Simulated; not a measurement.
# Geometry relaxation, with input and output: C$_{10}$H$_{26}$GaN (part 1 of 2)

System: C$_{10}$H$_{26}$GaN (Ga(NH2tBu)Et3).
Method: RKS PBE-D4/def2-SVP.

The geometry: GFN2-xTB start.

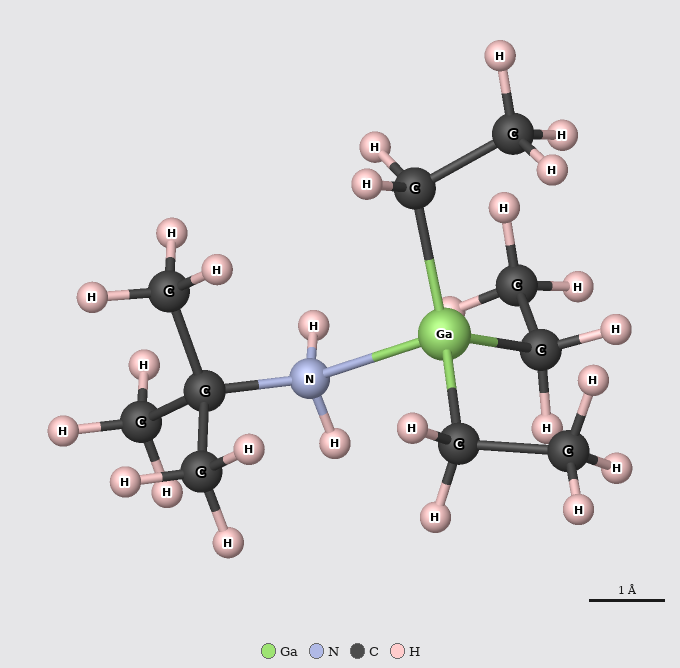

*The input geometry (ball-and-stick view, seen at a tilt). Sticks mark near contacts.*

### Input
```yaml
crystal:
  periodic: [false, false, false]
  atoms:
    - {symbol: Ga, position_ang: [-0.239410, 0.194430, -0.926310]}
    - {symbol: N, position_ang: [-0.199450, 0.148520, 1.315060]}
    - {symbol: C, position_ang: [0.341810, -0.862100, 2.238860]}
    - {symbol: C, position_ang: [0.125060, -0.414950, 3.688860]}
    - {symbol: C, position_ang: [-0.385190, -2.175590, 1.969280]}
    - {symbol: C, position_ang: [1.830020, -1.010850, 1.940620]}
    - {symbol: H, position_ang: [0.263430, 1.042470, 1.486390]}
    - {symbol: H, position_ang: [-1.189300, 0.298520, 1.518320]}
    - {symbol: H, position_ang: [0.627410, 0.532220, 3.879570]}
    - {symbol: H, position_ang: [0.524490, -1.154680, 4.377400]}
    - {symbol: H, position_ang: [-0.936220, -0.292930, 3.900060]}
    - {symbol: H, position_ang: [-1.451450, -2.069690, 2.160800]}
    - {symbol: H, position_ang: [-0.245610, -2.454500, 0.926650]}
    - {symbol: H, position_ang: [0.004220, -2.965870, 2.605100]}
    - {symbol: H, position_ang: [1.959340, -1.286510, 0.895630]}
    - {symbol: H, position_ang: [2.352780, -0.073230, 2.119460]}
    - {symbol: H, position_ang: [2.271500, -1.779370, 2.569240]}
    - {symbol: C, position_ang: [1.753970, 0.327950, -1.452420]}
    - {symbol: C, position_ang: [1.881130, 0.938850, -2.853950]}
    - {symbol: H, position_ang: [2.249250, -0.651670, -1.457680]}
    - {symbol: H, position_ang: [2.322920, 0.950580, -0.748480]}
    - {symbol: H, position_ang: [2.926250, 1.047020, -3.153130]}
    - {symbol: H, position_ang: [1.380030, 0.309760, -3.592150]}
    - {symbol: H, position_ang: [1.413070, 1.924340, -2.885620]}
    - {symbol: C, position_ang: [-1.285900, 1.982320, -0.989960]}
    - {symbol: C, position_ang: [-0.617050, 3.174500, -0.292720]}
    - {symbol: H, position_ang: [-2.307220, 1.869430, -0.597350]}
    - {symbol: H, position_ang: [-1.420520, 2.247600, -2.047930]}
    - {symbol: H, position_ang: [-1.124980, 4.111820, -0.530460]}
    - {symbol: H, position_ang: [-0.633330, 3.062450, 0.793770]}
    - {symbol: H, position_ang: [0.423770, 3.268360, -0.606320]}
    - {symbol: C, position_ang: [-1.341820, -1.462640, -1.481990]}
    - {symbol: C, position_ang: [-1.982350, -1.230120, -2.856470]}
    - {symbol: H, position_ang: [-2.140770, -1.681560, -0.761200]}
    - {symbol: H, position_ang: [-0.723290, -2.368350, -1.536620]}
    - {symbol: H, position_ang: [-2.587100, -2.084910, -3.167490]}
    - {symbol: H, position_ang: [-2.624350, -0.348230, -2.832590]}
    - {symbol: H, position_ang: [-1.215150, -1.063400, -3.614230]}
basis:
  gaussian: {orbitals: def2-SVP}
hamiltonian: {xc: pbe, dispersion: d4}
scf: {lower_state_search: "off"}
output: {orbitals: {seedname: orbitals}}
relax: {f_tol: 0.03, max_steps: 70}
```

Hardware: 4 threads of Arm Neoverse V1, 23 GiB of memory available, shared host.

Run as:
```bash
dft run in.yaml --threads 4 --pin off --events-out ev --progress --plain --max-ram 6963MiB
```

### Log
```
Functional definition: PBE
  name "PBE"
  cite "Perdew, Burke & Ernzerhof, Phys. Rev. Lett. 77, 3865 (1996) doi:10.1103/PhysRevLett.77.3865"
  parent pbe
  parameter kappa = 0.804
  parameter beta = 0.06672455060314922
  exchange = pbe_x(kappa = kappa, mu = beta*pi^2/3)
  correlation = pbe_c(beta = beta)
these checks for a lower state are left out or cut short: stability, starts, cluster_reference, orbital_swaps, neighbouring_geometries, increment
3615 factors; their error is unknown
mean field evaluation 1: about -64578.2364 eV, gradient 1.3e2 eV
mean field evaluation 2: about -64509.8053 eV, gradient 2.1e2 eV
mean field evaluation 4: about -64621.9926 eV, gradient 1.3e1 eV
mean field evaluation 8: about -64622.3063 eV, gradient 2.3e-1 eV
mean field evaluation 16: about -64622.1490 eV, gradient 6.0e-4 eV
mean field -64622.14900701 eV, -2374.8201735416 hartree, gradient 2.3e-6 eV, S^2 0.000000; 0 other end points of the search recorded, 0 dependent functions left out
the calculation of the forces begins
reference -64622.14906089 eV, -2374.8201755220 hartree; 62, 62 occupied and 254, 254 virtual orbitals, 3615 factors
relax step   1: F+E_penalty+E_count = -64623.19940551 eV  Δ(F+E_penalty+E_count) = +0.000e0 eV  max|allowed force component| = 7.786e-1 eV/Å  Δτ_max = 0.0000 Å  (22 SCF iters, accepted)
these checks for a lower state are left out or cut short: stability, starts, cluster_reference, orbital_swaps, neighbouring_geometries, increment
3615 factors; their error is unknown
mean field evaluation 32: about -64622.3722 eV, gradient 1.6e-6 eV
mean field -64622.37221055 eV, -2374.8283761205 hartree, gradient 2.6e-6 eV, S^2 0.000000; 0 other end points of the search recorded, 0 dependent functions left out
the calculation of the forces begins
reference -64622.37226438 eV, -2374.8283780987 hartree; 62, 62 occupied and 254, 254 virtual orbitals, 3615 factors
relax step   2: F+E_penalty+E_count = -64623.43710729 eV  Δ(F+E_penalty+E_count) = -2.377e-1 eV  max|allowed force component| = 3.785e-1 eV/Å  Δτ_max = 0.1029 Å  (19 SCF iters, accepted)
these checks for a lower state are left out or cut short: stability, starts, cluster_reference, orbital_swaps, neighbouring_geometries, increment
3615 factors; their error is unknown
mean field -64622.39618682 eV, -2374.8292572323 hartree, gradient 2.4e-6 eV, S^2 0.000000; 0 other end points of the search recorded, 0 dependent functions left out
the calculation of the forces begins
reference -64622.39624062 eV, -2374.8292592092 hartree; 62, 62 occupied and 254, 254 virtual orbitals, 3615 factors
relax step   3: F+E_penalty+E_count = -64623.46385791 eV  Δ(F+E_penalty+E_count) = -2.675e-2 eV  max|allowed force component| = 1.020e-1 eV/Å  Δτ_max = 0.0601 Å  (19 SCF iters, accepted)
these checks for a lower state are left out or cut short: stability, starts, cluster_reference, orbital_swaps, neighbouring_geometries, increment
3615 factors; their error is unknown
mean field -64622.39886780 eV, -2374.8293557566 hartree, gradient 2.4e-6 eV, S^2 0.000000; 0 other end points of the search recorded, 0 dependent functions left out
the calculation of the forces begins
reference -64622.39892161 eV, -2374.8293577341 hartree; 62, 62 occupied and 254, 254 virtual orbitals, 3615 factors
relax step   4: F+E_penalty+E_count = -64623.46677691 eV  Δ(F+E_penalty+E_count) = -2.919e-3 eV  max|allowed force component| = 7.481e-2 eV/Å  Δτ_max = 0.0239 Å  (20 SCF iters, accepted)
these checks for a lower state are left out or cut short: stability, starts, cluster_reference, orbital_swaps, neighbouring_geometries, increment
3615 factors; their error is unknown
mean field -64622.39945258 eV, -2374.8293772467 hartree, gradient 2.3e-6 eV, S^2 0.000000; 0 other end points of the search recorded, 0 dependent functions left out
the calculation of the forces begins
reference -64622.39950641 eV, -2374.8293792248 hartree; 62, 62 occupied and 254, 254 virtual orbitals, 3615 factors
relax step   5: F+E_penalty+E_count = -64623.46785919 eV  Δ(F+E_penalty+E_count) = -1.082e-3 eV  max|allowed force component| = 2.038e-2 eV/Å  Δτ_max = 0.0301 Å  (20 SCF iters, accepted)
these checks for a lower state are left out or cut short: stability, starts, cluster_reference, orbital_swaps, neighbouring_geometries, increment
3615 factors; their error is unknown
mean field -64622.39911453 eV, -2374.8293648235 hartree, gradient 2.3e-6 eV, S^2 0.000000; 0 other end points of the search recorded, 0 dependent functions left out
the calculation of the forces begins
reference -64622.39916835 eV, -2374.8293668015 hartree; 62, 62 occupied and 254, 254 virtual orbitals, 3615 factors
relax step   6: F+E_penalty+E_count = -64623.46826956 eV  Δ(F+E_penalty+E_count) = -4.104e-4 eV  max|allowed force component| = 2.631e-2 eV/Å  Δτ_max = 0.0340 Å  (19 SCF iters, accepted)
these checks for a lower state are left out or cut short: stability, starts, cluster_reference, orbital_swaps, neighbouring_geometries, increment
3615 factors; their error is unknown
mean field evaluation 64: about -64622.3984 eV, gradient 4.8e-1 eV
mean field -64622.39896801 eV, -2374.8293594390 hartree, gradient 2.2e-6 eV, S^2 0.000000; 0 other end points of the search recorded, 0 dependent functions left out
the calculation of the forces begins
reference -64622.39902183 eV, -2374.8293614170 hartree; 62, 62 occupied and 254, 254 virtual orbitals, 3615 factors
relax step   7: F+E_penalty+E_count = -64623.46860769 eV  Δ(F+E_penalty+E_count) = -3.381e-4 eV  max|allowed force component| = 2.918e-2 eV/Å  Δτ_max = 0.0521 Å  (19 SCF iters, accepted)
these checks for a lower state are left out or cut short: stability, starts, cluster_reference, orbital_swaps, neighbouring_geometries, increment
3615 factors; their error is unknown
mean field -64622.39909634 eV, -2374.8293641550 hartree, gradient 2.2e-6 eV, S^2 0.000000; 0 other end points of the search recorded, 0 dependent functions left out
the calculation of the forces begins
reference -64622.39915015 eV, -2374.8293661326 hartree; 62, 62 occupied and 254, 254 virtual orbitals, 3615 factors
relax step   8: F+E_penalty+E_count = -64623.46877564 eV  Δ(F+E_penalty+E_count) = -1.680e-4 eV  max|allowed force component| = 2.522e-2 eV/Å  Δτ_max = 0.0307 Å  (20 SCF iters, accepted)
```

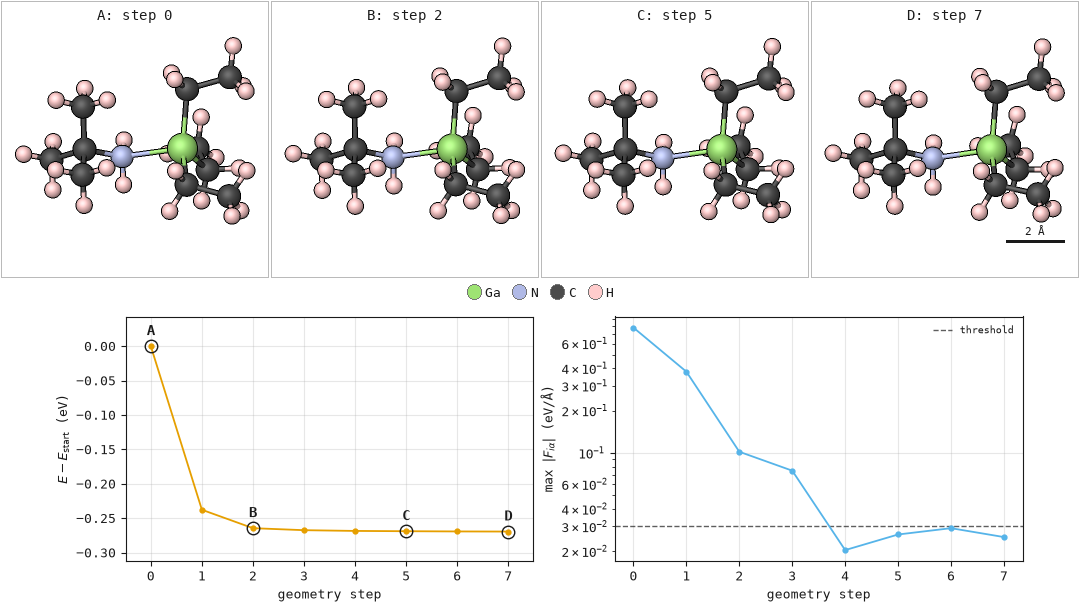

*Frames of the relaxation (ball-and-stick view, seen at a tilt) above the curves, on which the letters mark them (the first geometry is step 0 here and step 1 in the log).*

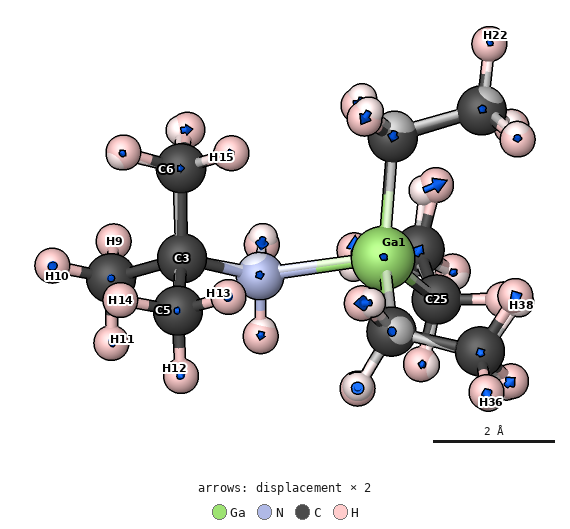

*Start (faint) and end (solid) with the displacements as blue arrows, magnified 2 times (ball-and-stick view, seen at a tilt). The two geometries are laid on each other by the best rigid fit.*

Over 7 geometry steps the energy falls by 0.269 eV. Largest force component: 0.78 eV/Å at the start, 0.025 eV/Å at the end. The atom that moves furthest after the best rigid fit is H30 (0.27 Å). Largest moves by element: H 0.27 Å, C 0.12 Å, N 0.07 Å, Ga 0.07 Å. Among the contacts that change: Ga1–C18 2.066 → 2.019 Å, Ga1–C25 2.073 → 2.026 Å, Ga1–N2 2.242 → 2.197 Å, N2–C3 1.472 → 1.498 Å. Among the angles that change: Ga1–N2–C3 130.4° → 127.4°, Ga1–N2–H7 99.1° → 101.9°, C25–C26–H29 111.4° → 113.6°. (Atoms are counted from 1 in the order of the input.)

```
Total energy: -64623.46882945 eV, -2374.8686761220 hartree
Atom 0 at    -0.281703     0.214728    -0.879189 Å, force    -0.002230     0.000362    -0.004363 eV/Å
Atom 1 at    -0.267182     0.176609     1.317184 Å, force     0.004032    -0.011210     0.014205 eV/Å
Atom 2 at     0.328209    -0.872505     2.206166 Å, force    -0.005493     0.011715    -0.009044 eV/Å
Atom 3 at     0.136826    -0.460339     3.676530 Å, force     0.001906    -0.003075     0.003718 eV/Å
Atom 4 at    -0.390623    -2.198379     1.926822 Å, force     0.000242    -0.000022     0.001575 eV/Å
Atom 5 at     1.821605    -0.988204     1.875880 Å, force    -0.000786     0.000950     0.002257 eV/Å
Atom 6 at     0.156624     1.089986     1.543060 Å, force     0.002016     0.000194    -0.002391 eV/Å
Atom 7 at    -1.266371     0.286560     1.548775 Å, force    -0.000008     0.000272    -0.002613 eV/Å
Atom 8 at     0.638537     0.506423     3.890950 Å, force     0.000398     0.002036    -0.000393 eV/Å
Atom 9 at     0.567291    -1.219670     4.359798 Å, force    -0.000265    -0.000658     0.002057 eV/Å
Atom 10 at    -0.939358    -0.354726     3.927518 Å, force    -0.001606     0.000227    -0.000633 eV/Å
Atom 11 at    -1.479830    -2.114841     2.123106 Å, force    -0.001178     0.000480     0.001017 eV/Å
Atom 12 at    -0.257871    -2.510065     0.873666 Å, force     0.000568    -0.000126    -0.002079 eV/Å
Atom 13 at     0.009806    -2.995627     2.583132 Å, force     0.000434    -0.000550     0.000558 eV/Å
Atom 14 at     1.974762    -1.298308     0.825065 Å, force     0.000081    -0.000578    -0.002027 eV/Å
Atom 15 at     2.342968    -0.019866     2.023692 Å, force     0.000033     0.001210     0.001500 eV/Å
Atom 16 at     2.302001    -1.735397     2.537416 Å, force    -0.000272    -0.000823     0.000085 eV/Å
Atom 17 at     1.665146     0.349643    -1.397123 Å, force    -0.000408    -0.001367     0.000877 eV/Å
Atom 18 at     1.826816     0.953182    -2.800864 Å, force     0.000418     0.000411    -0.003717 eV/Å
Atom 19 at     2.146312    -0.652879    -1.361912 Å, force    -0.000208    -0.000408    -0.000228 eV/Å
Atom 20 at     2.212612     0.973093    -0.654945 Å, force     0.000134     0.000485     0.000415 eV/Å
Atom 21 at     2.889686     1.049755    -3.116843 Å, force     0.000514     0.000387     0.000036 eV/Å
Atom 22 at     1.319870     0.338257    -3.575472 Å, force     0.000367    -0.000774    -0.000159 eV/Å
Atom 23 at     1.379686     1.968319    -2.866486 Å, force    -0.000290     0.000767    -0.000520 eV/Å
Atom 24 at    -1.272232     1.979115    -0.980446 Å, force    -0.005677     0.004458    -0.000846 eV/Å
Atom 25 at    -0.532149     3.177560    -0.372114 Å, force     0.017114    -0.001132     0.011896 eV/Å
Atom 26 at    -2.287014     1.878291    -0.530880 Å, force     0.009771     0.000999    -0.004612 eV/Å
Atom 27 at    -1.461627     2.172147    -2.060612 Å, force    -0.000601    -0.001064     0.012663 eV/Å
Atom 28 at    -1.069741     4.144544    -0.497117 Å, force     0.003762    -0.002857    -0.000194 eV/Å
Atom 29 at    -0.367759     3.067009     0.725911 Å, force    -0.002844     0.000772    -0.025217 eV/Å
Atom 30 at     0.475971     3.310251    -0.821884 Å, force    -0.021735    -0.002819     0.009379 eV/Å
Atom 31 at    -1.346815    -1.409495    -1.423588 Å, force    -0.000574    -0.003090     0.001032 eV/Å
Atom 32 at    -1.907151    -1.263276    -2.847088 Å, force     0.002673     0.005335    -0.002859 eV/Å
Atom 33 at    -2.182550    -1.569330    -0.705342 Å, force     0.005693     0.000445    -0.004985 eV/Å
Atom 34 at    -0.714404    -2.323298    -1.361040 Å, force    -0.004135     0.005505    -0.001113 eV/Å
Atom 35 at    -2.506014    -2.142494    -3.174291 Å, force    -0.000494    -0.001169     0.000260 eV/Å
Atom 36 at    -2.566499    -0.373671    -2.939453 Å, force     0.003056    -0.003891     0.000000 eV/Å
Atom 37 at    -1.097844    -1.133115    -3.597983 Å, force    -0.004408    -0.001395     0.004464 eV/Å
Dipole moment:     0.047913    -0.155119     0.996356 e Å
Checks for a lower state left out: stability, starts, cluster_reference, orbital_swaps, neighbouring_geometries, increment
```

### Trajectory as extended XYZ (Å, eV, eV/Å), 8 frames, from step=1 to step=8
```
38
Properties=species:S:1:pos:R:3:forces:R:3 step=1 energy=-64623.19941
Ga   -0.2394    0.1944   -0.9263   -0.0453  -0.1714   0.0133
N    -0.1994    0.1485    1.3151   -0.0755   0.1175  -0.6140
C     0.3418   -0.8621    2.2389    0.1528  -0.2963   0.2104
C     0.1251   -0.4149    3.6889    0.0771  -0.1477  -0.5981
C    -0.3852   -2.1756    1.9693    0.2871   0.4695  -0.0399
C     1.8300   -1.0109    1.9406   -0.5438   0.0181  -0.0293
H     0.2634    1.0425    1.4864    0.0939   0.4173   0.1064
H    -1.1893    0.2985    1.5183   -0.3687   0.1491   0.0837
H     0.6274    0.5322    3.8796    0.3154   0.6109   0.1659
H     0.5245   -1.1547    4.3774    0.2560  -0.4748   0.5053
H    -0.9362   -0.2929    3.9001   -0.6801   0.0857   0.1802
H    -1.4514   -2.0697    2.1608   -0.7114  -0.0041   0.1009
H    -0.2456   -2.4545    0.9266    0.0051  -0.2732  -0.5907
H     0.0042   -2.9659    2.6051    0.2214  -0.5201   0.4177
H     1.9593   -1.2865    0.8956    0.2098  -0.1623  -0.5910
H     2.3528   -0.0732    2.1195    0.4116   0.5896   0.0911
H     2.2715   -1.7794    2.5692    0.3082  -0.4732   0.4087
C     1.7540    0.3280   -1.4524   -0.7786   0.1499  -0.1814
C     1.8811    0.9388   -2.8540   -0.1396  -0.2796   0.6805
H     2.2492   -0.6517   -1.4577    0.0844  -0.4869   0.1468
H     2.3229    0.9506   -0.7485    0.1280   0.2268   0.4271
H     2.9263    1.0470   -3.1531    0.5760   0.1108  -0.2969
H     1.3800    0.3098   -3.5922   -0.2473  -0.2702  -0.5323
H     1.4131    1.9243   -2.8856   -0.2258   0.5916  -0.1602
C    -1.2859    1.9823   -0.9900    0.5963  -0.3281   0.2384
C    -0.6170    3.1745   -0.2927   -0.2691  -0.6959  -0.4122
H    -2.3072    1.8694   -0.5974   -0.4080  -0.2203   0.1094
H    -1.4205    2.2476   -2.0479   -0.0438  -0.0654  -0.4823
H    -1.1250    4.1118   -0.5305   -0.2218   0.6276  -0.0224
H    -0.6333    3.0625    0.7938    0.0686   0.0314   0.6795
H     0.4238    3.2684   -0.6063    0.6472   0.1751  -0.1021
C    -1.3418   -1.4626   -1.4820    0.3149   0.7226  -0.1744
C    -1.9824   -1.2301   -2.8565    0.3339  -0.0426   0.6864
H    -2.1408   -1.6816   -0.7612   -0.2450  -0.0119   0.4502
H    -0.7233   -2.3683   -1.5366    0.3633  -0.3264   0.1173
H    -2.5871   -2.0849   -3.1675   -0.3854  -0.4478  -0.3043
H    -2.6244   -0.3482   -2.8326   -0.4136   0.4954  -0.1312
H    -1.2151   -1.0634   -3.6142    0.3519   0.1093  -0.5566
```

Cost: the PBE-D4/def2-SVP relaxation behind this (38 atoms in its input) took 64 s (wall time) on 4 threads of Arm Neoverse V1. The machine was shared with other jobs. The program was a development build.
